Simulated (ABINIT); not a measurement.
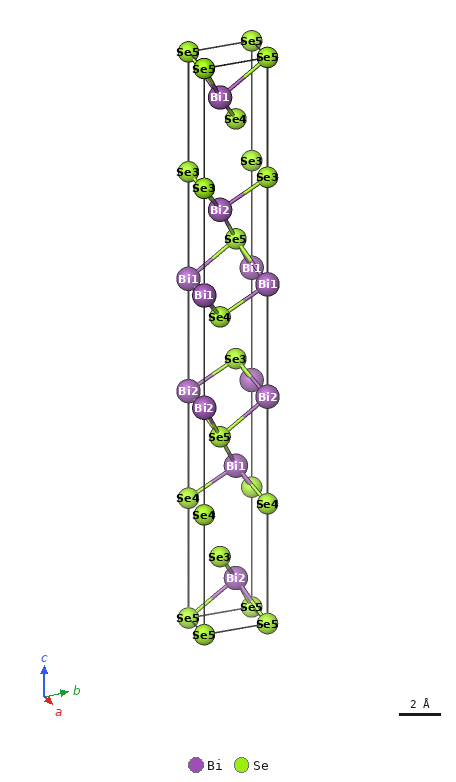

Fig. 1: The input geometry (ball-and-stick view of the cell 3 times as large as that of the calculation, set on its symmetry axes, seen slightly off an axis; atoms are numbered from 1 in the order of the input). An atom can appear more than once, as a periodic image. Near neighbours in the periodic cell (some may lie outside the picture): Bi has 6 Se at 2.85 to 3.07 Å; Se has 3 Bi at 2.85 Å; Se has 6 Bi at 3.07 Å.

## Phonon calculation of Bi$_{2}$Se$_{3}$ (part 1 of 3)

The run: phonon calculation of Bi$_{2}$Se$_{3}$ (R-3m, 5 atoms in the cell). Method and program: Kohn-Sham DFT of a periodic cell, LDA, JTH PAW LDA v2.0 sp, no spin polarisation (ABINIT 10.8.3).

The structure derives from an entry of the Crystallography Open Database.

## Input file
```
ndtset 2

pp_dirpath "./"
pseudos "Bi.LDA_PW-JTH_sp.xml, Se.LDA_PW-JTH.xml"

acell 3*1.0 Angstrom
rprim
     2.0715000000     1.1959810826     9.5453333333
    -2.0715000000     1.1959810826     9.5453333333
     0.0000000000    -2.3919621653     9.5453333333
ntypat 2
znucl 83 34
natom 5
typat 1 1 2 2 2
xred
   0.5992000000   0.5992000000   0.5992000000
   0.4008000000   0.4008000000   0.4008000000
   0.7883000000   0.7883000000   0.7883000000
   0.2117000000   0.2117000000   0.2117000000
            0.0            0.0            0.0

ecut 299.325249 eV
pawecutdg 22.0

ngkpt 6 6 6
nshiftk 1
shiftk 0.0 0.0 0.0

ixc 7

nband 22
occopt 3
tsmear 0.00183747

nstep 80

prteig 0
prtebands 0
prtwf 0
prtden 0
prtpot 0

kptopt1 1
tolvrs1 1.0e-11
prtwf1 1
tolwfr1 1.0e-14
nbdbuf1 4
nline1 6

rfphon2 1
rfatpol2 1 5
rfdir2 1 1 1
getwfk2 1
kptopt2 2
nqpt2 1
qpt2 0.0 0.0 0.0
tolvrs2 1.0e-9
```

## File mrgddb.in
```
merged_DDB
Bi2Se3
2
runo_DS1_DDB
runo_DS2_DDB
```

## File anaddb.abi
```
ddb_filepath "merged_DDB"
output_file "anaddb.abo"
outdata_prefix "ana"
asr 1
chneut 0
dipdip 0
dieflag 0
enunit 0
eivec 0
nph1l 1
qph1l 0.0 0.0 0.0 1.0
```

Hardware: 4 threads of Intel Xeon (Granite Rapids), 64 GiB of memory available, shared host.

Run as:
```bash
mpirun --bind-to none -np 4 abinit run.abi > log 2>&1
mrgddb < mrgddb.in > mrgddb.log 2>&1
anaddb anaddb.abi > anaddb.log 2>&1
```

## Log
```
.Version 10.8.3 of ABINIT
 DATASET    1 : space group R-3 m (#166); Bravais hR (rhombohedral)
================================================================================
 Values of the parameters that define the memory need for DATASET  1.
     intxc =       0    ionmov =       0      iscf =      17    lmnmax =       8
     lnmax =       4     mgfft =      60  mpssoang =       2    mqgrid =    3001
     natom =       5  nloc_mem =       2    nspden =       1   nspinor =       1
    nsppol =       1      nsym =      12    n1xccc =       1    ntypat =       2
    occopt =       3   xclevel =       1
       mpw =        1680          nfft =      216000          nkpt =          32
Pmy_natom=         2
 PAW method is used; the additional fine FFT grid is defined by:
   mgfftf=        80    nfftf =    512000
================================================================================
================================================================================

 DATASET    2 : space group R-3 m (#166); Bravais hR (rhombohedral)
================================================================================
 Values of the parameters that define the memory need for DATASET  2 (RF).
     intxc =       0      iscf =       7    lmnmax =       8     lnmax =       4
     mgfft =      60  mpssoang =       2    mqgrid =    3001     natom =       5
  nloc_mem =       2    nspden =       1   nspinor =       1    nsppol =       1
      nsym =      12    n1xccc =       1    ntypat =       2    occopt =       3
   xclevel =       1
      nfft =      216000          nkpt =         112
Pmy_natom=         2
================================================================================
================================================================================

--------------------------------------------------------------------------------
------------- Echo of variables that govern the present computation ------------
--------------------------------------------------------------------------------
 -outvars: echo values of preprocessed input variables --------
            acell      1.8897261259E+00  1.8897261259E+00  1.8897261259E+00 Bohr
              amu      2.08980370E+02  7.89600000E+01
             ecut      1.10000000E+01 Hartree
           getwfk1          0
           getwfk2          1
             iscf1         17
             iscf2          7
                       outvar_i_n : Printing only first  50 k-points.
              ixc           7
           jdtset        1    2
                       outvar_i_n : Printing only first  50 k-points.
           kptopt1          1
           kptopt2          2
         kptrlatt        6    0    0      0    6    0      0    0    6
          kptrlen      4.69748120E+01
            natom           5
            nband1         22
            nband2         22
           nbdbuf1          4
           nbdbuf2          2
           ndtset           2
            ngfft          60      60      60
          ngfftdg          80      80      80
             nkpt1         32
             nkpt2        112
            nline1          6
            nline2          4
             nqpt1          0
             nqpt2          1
            nstep          80
             nsym          12
           ntypat           2
                       prtocc : prtvol=0, do not print more k-points.
           occopt           3
        optdriver1          0
        optdriver2          1
        pawecutdg      2.20000000E+01 Hartree
           prtden           0
        prtebands           0
           prteig           0
            prtwf1          1
            prtwf2          0
           rfphon1          0
           rfphon2          1
            rprim      2.0715000000E+00  1.1959810826E+00  9.5453333333E+00
                      -2.0715000000E+00  1.1959810826E+00  9.5453333333E+00
                       0.0000000000E+00 -2.3919621653E+00  9.5453333333E+00
          spgroup         166
           tolvrs1     1.00000000E-11
           tolvrs2     1.00000000E-09
           tolwfr1     1.00000000E-14
           tolwfr2     0.00000000E+00
           tsmear      1.83747000E-03 Hartree
            typat      1  1  2  2  2
           useylm           1
                       outvars : Printing only first  50 k-points.
           xangst      6.5960312604E-17 -5.9920514488E-11  1.7158691200E+01
                       1.6904157670E-16 -4.0080089748E-11  1.1477308800E+01
                       1.4134692284E-17 -7.8830226454E-11  2.2573758800E+01
                      -2.5427869221E-17 -2.1170078757E-11  6.0622412000E+00
                       0.0000000000E+00  0.0000000000E+00  0.0000000000E+00
            xcart      1.2464692600E-16 -1.1323336171E-10  3.2425227047E+01
                       3.1944228385E-16 -7.5740392726E-11  2.1688970294E+01
                       2.6710697290E-17 -1.4896753844E-10  4.2658221764E+01
                      -4.8051708793E-17 -4.0005650915E-11  1.1455975577E+01
                       0.0000000000E+00  0.0000000000E+00  0.0000000000E+00
             xred      5.9920000000E-01  5.9920000000E-01  5.9920000000E-01
                       4.0080000000E-01  4.0080000000E-01  4.0080000000E-01
                       7.8830000000E-01  7.8830000000E-01  7.8830000000E-01
                       2.1170000000E-01  2.1170000000E-01  2.1170000000E-01
                       0.0000000000E+00  0.0000000000E+00  0.0000000000E+00
            znucl       83.00000   34.00000

================================================================================

 chkinp: Checking input parameters for consistency, jdtset=   1.

 chkinp: Checking input parameters for consistency, jdtset=   2.

================================================================================
== DATASET  1 ==================================================================

--- !DatasetInfo
iteration_state: {dtset: 1, }
dimensions: {natom: 5, nkpt: 32, mband: 22, nsppol: 1, nspinor: 1, nspden: 1, mpw: 1680, }
cutoff_energies: {ecut:  11.0, pawecutdg:  22.0, }
electrons: {nelect:   2.80000000E+01, charge:   0.00000000E+00, occopt:   3.00000000E+00, tsmear:   1.83747000E-03, }
meta: {optdriver: 0, ionmov: 0, optcell: 0, iscf: 17, paral_kgb: 0, }
...

 Exchange-correlation functional for the present dataset will be:
  LDA: Perdew-Wang 92 LSD fit to Ceperley-Alder data - ixc=7
  J.P.Perdew and Y.Wang, PRB 45, 13244 (1992)

 Real(R)+Recip(G) space primitive vectors, cartesian coordinates (Bohr,Bohr^-1):
 R(1)=  3.9145677  2.2600767 18.0380658  G(1)=  0.1277280  0.0737438  0.0184794
 R(2)= -3.9145677  2.2600767 18.0380658  G(2)= -0.1277280  0.0737438  0.0184794
 R(3)=  0.0000000 -4.5201534 18.0380658  G(3)=  0.0000000 -0.1474876  0.0184794
 Unit cell volume ucvol=  9.5752076E+02 bohr^3
 Angles (23,13,12)=  2.43042731E+01  2.43042731E+01  2.43042731E+01 degrees

 Coarse grid specifications (used for wave-functions):

 getcut: wavevector=  0.0000  0.0000  0.0000  ngfft=  60  60  60
         ecut(hartree)=     11.000   => boxcut(ratio)=   2.16222

 Fine grid specifications (used for densities):

 getcut: wavevector=  0.0000  0.0000  0.0000  ngfft=  80  80  80
         ecut(hartree)=     22.000   => boxcut(ratio)=   2.03856

--- Pseudopotential description ------------------------------------------------
- pspini: atom type   1  psp file is ./Bi.LDA_PW-JTH_sp.xml
 Pseudopotential format is: paw10
 basis_size (lnmax)=  4 (lmn_size=  8), orbitals=   0   0   1   1
 Spheres core radius: rc_sph= 2.90574018
 Shapefunction is SIN type: shapef(r)=[sin(pi*r/rshp)/(pi*r/rshp)]**2
 Radius for shape functions =  2.20555141
 Compensation charge density is not taken into account in XC energy/potential

- pspini: atom type   2  psp file is ./Se.LDA_PW-JTH.xml
 Pseudopotential format is: paw10
 basis_size (lnmax)=  4 (lmn_size=  8), orbitals=   0   0   1   1
 Spheres core radius: rc_sph= 2.21132333
 Shapefunction is BESSEL type: shapef(r,l)=aa(1,l)*jl(q(1,l)*r)+aa(2,l)*jl(q(2,l)*r)
 Radius for shape functions =  2.00656599
 Compensation charge density is not taken into account in XC energy/potential

   8.60254860E+03                                ecore*ucvol(ha*bohr**3)
--------------------------------------------------------------------------------

================================================================================

--- !BeginCycle
iteration_state: {dtset: 1, }
solver: {iscf: 17, nstep: 80, nline: 6, wfoptalg: 10, }
tolerances: {tolwfr: 1.00E-14, tolvrs: 1.00E-11, }
...

     iter   Etot(hartree)      deltaE(h)  residm     nres2
 ETOT  1  -40.454530776627    -4.045E+01 6.978E-02 1.085E+01
 ETOT  2  -40.651618368068    -1.971E-01 7.291E-06 7.601E-01
 ETOT  3  -40.650368145963     1.250E-03 7.221E-06 1.425E-01
 ETOT  4  -40.650223251117     1.449E-04 1.414E-06 3.081E-03
 ETOT  5  -40.650224136947    -8.858E-07 3.137E-08 7.988E-04
 ETOT  6  -40.650223883832     2.531E-07 2.764E-08 9.723E-05
 ETOT  7  -40.650223847469     3.636E-08 2.459E-09 1.290E-05
 ETOT  8  -40.650223815984     3.149E-08 2.351E-10 1.655E-06
 ETOT  9  -40.650223811575     4.409E-09 8.668E-11 2.904E-07
 ETOT 10  -40.650223811302     2.726E-10 4.300E-12 6.186E-08
 ETOT 11  -40.650223811207     9.493E-11 1.561E-12 3.047E-09
 ETOT 12  -40.650223811213    -5.215E-12 2.483E-13 1.563E-09
 ETOT 13  -40.650223811208     4.363E-12 6.930E-14 1.683E-10
 ETOT 14  -40.650223811208     4.405E-13 9.997E-15 3.332E-11
 ETOT 15  -40.650223811208    -1.847E-13 9.841E-15 6.258E-12

 At SCF step   15  max residual=  9.84E-15 < tolwfr=  1.00E-14 AND nres2   =  6.26E-12 < tolvrs=  1.00E-11 =>converged.

 Cartesian components of stress tensor (hartree/bohr^3)
  sigma(1 1)=  4.90218975E-05  sigma(3 2)=  3.29349548E-14
  sigma(2 2)=  4.90218973E-05  sigma(3 1)=  0.00000000E+00
  sigma(3 3)=  5.38630181E-05  sigma(2 1)=  0.00000000E+00

--- !ResultsGS
iteration_state: {dtset: 1, }
comment   : Summary of ground state results
lattice_vectors:
- [  3.9145677,   2.2600767,  18.0380658, ]
- [ -3.9145677,   2.2600767,  18.0380658, ]
- [  0.0000000,  -4.5201534,  18.0380658, ]
lattice_lengths: [  18.59580,   18.59580,   18.59580, ]
lattice_angles: [ 24.304,  24.304,  24.304, ] # degrees, (23, 13, 12)
lattice_volume:   9.5752076E+02
convergence: {deltae: -1.847E-13, res2:  6.258E-12, residm:  9.841E-15, diffor: null, }
etotal    :  -4.06502238E+01
entropy   :   0.00000000E+00
fermie    :  -1.17569918E-01
cartesian_stress_tensor: # hartree/bohr^3
- [  4.90218975E-05,   0.00000000E+00,   0.00000000E+00, ]
- [  0.00000000E+00,   4.90218973E-05,   3.29349548E-14, ]
- [  0.00000000E+00,   3.29349548E-14,   5.38630181E-05, ]
pressure_GPa:  -1.4898E+00
xred      :
- [  5.9920E-01,   5.9920E-01,   5.9920E-01, Bi]
- [  4.0080E-01,   4.0080E-01,   4.0080E-01, Bi]
- [  7.8830E-01,   7.8830E-01,   7.8830E-01, Se]
- [  2.1170E-01,   2.1170E-01,   2.1170E-01, Se]
- [  0.0000E+00,   0.0000E+00,   0.0000E+00, Se]
cartesian_forces: # hartree/bohr
- [  1.85004424E-18,   7.46407045E-19,   5.26281956E-03, ]
- [ -8.09210158E-19,  -1.78724113E-18,  -5.26281956E-03, ]
- [ -3.38441915E-19,   2.07651130E-18,   2.63155612E-03, ]
- [ -3.55447475E-19,  -1.38262191E-18,  -2.63155612E-03, ]
- [ -3.46944695E-19,   3.46944695E-19,  -0.00000000E+00, ]
force_length_stats: {min:   4.90653893E-19, max:   5.26281956E-03, mean:   3.15775027E-03, }
...

 Integrated electronic density in atomic spheres:
```
